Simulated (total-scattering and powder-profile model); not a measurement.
# LiMg: the same powder, randomly packed and textured

LiMg, trigonal, space group P3̄m1 (No. 164); a = 3.136 Å and c = 10.117 Å (computed by DFT). The lines were simulated for X-rays of 0.7293 Å, once for crystallites that point in all directions alike and once for a sample with a preferred orientation. Lines that stand closer than their width are drawn as one, and each pattern is scaled to its own strongest.

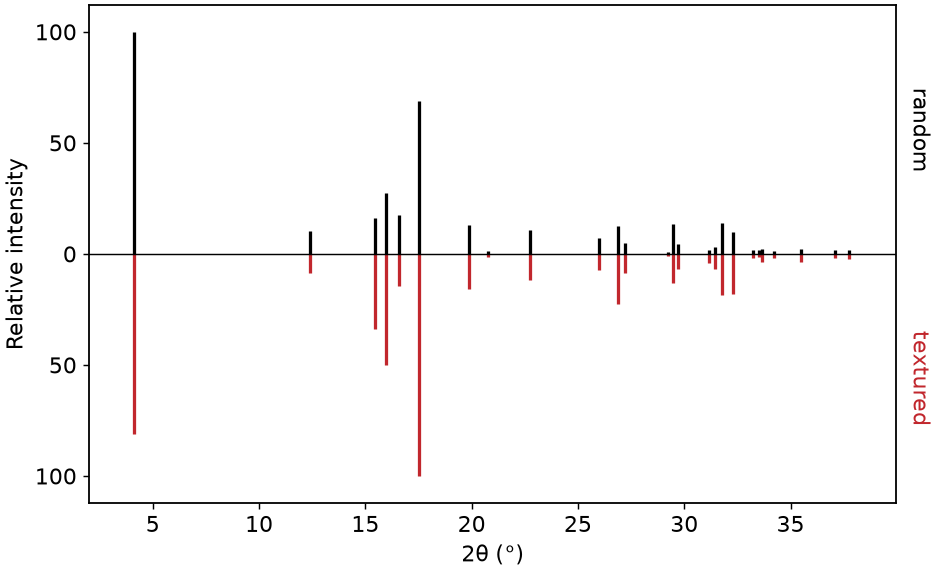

The clearest sign is the peak at 17.5°, (102): 69 % of the strongest in the random powder, 100 % in the textured one. The texture follows the March–Dollase function with parameter 0.7, under 1: crystallites lie mostly with (100) planes parallel to the sample's surface, as plates do, and reflections of planes near to them gain. All lines stay in place. Only the intensities mislead, for instance when they are used to find atomic positions or phase fractions. Whether LiMg takes this structure at room conditions isn't tested here.
